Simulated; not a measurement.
# Ir: Eliashberg function

Iridium (Ir) in the cubic space group Fm3̄m, a = 3.808 Å. Computed with LDA: phonons by linear response on 4 × 4 × 4 wavevectors.

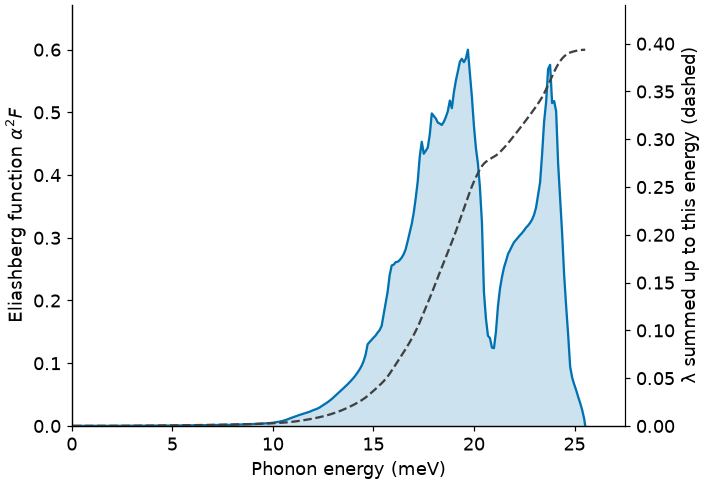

α²F counts the phonons at each energy, weighted by how strongly they scatter electrons at the Fermi level; λ is twice the integral of α²F(ω)/ω. The dashed line ends at λ = 0.39. Half of it comes from phonons under 19.0 meV. The logarithmic mean of the phonon energies, weighted by the coupling, is 18.8 meV.

Spin–orbit coupling is left out; with Ir in the crystal it can change these values noticeably.

The run (DFPT phonons and electron-phonon coupling, LDA, Ir, 1 atom, k-mesh 20×20×20, cutoff 925.2 eV, q-mesh 4×4×4) took 11 min on 4 threads of Arm Neoverse V1, shared host.
